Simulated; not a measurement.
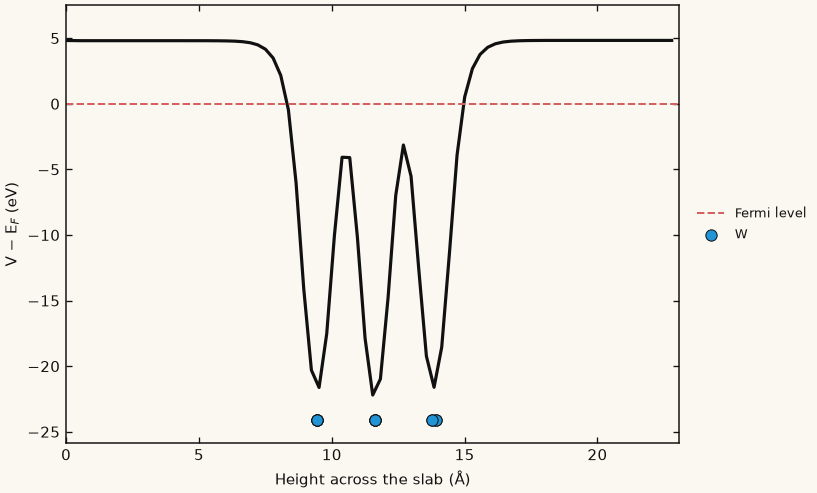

Plane-averaged electrostatic potential energy of an electron across the slab; circles at the bottom mark the heights of the atoms.

System: a (110) slab cut from W (Im-3m), 12 atoms in the cell, the slab at its places in the relaxed adsorbed structure.

DFT PBE+D3(BJ), scalar-relativistic, plane waves, PAW, no spin polarisation, 4×4×1 k mesh, 420 eV cutoff, Gaussian smearing of 0.1 eV.

Read off the work function of each face.

The work function is 4.84 eV on the top face and 4.82 eV on the bottom face. The two vacuum levels nearly agree, so the slab has next to no dipole along its normal.

How thick are slab and vacuum?

The outermost atoms are 4.5 Å apart, which leaves 18.6 Å of vacuum in a cell 23.1 Å high.

The atoms aren't at rest in this cell (largest force 1.1 eV/Å), so the relaxed material can differ. Spin-orbit coupling is left out, which matters for W.

Timing: the PBE+D3(BJ) single point behind this (12 atoms in its input) needed 5.8 s on 8 threads of Intel Xeon Platinum 8375C (Ice Lake), with a peak memory of 2.4 GiB. The host was shared, so the time is rough. The program was a development build.
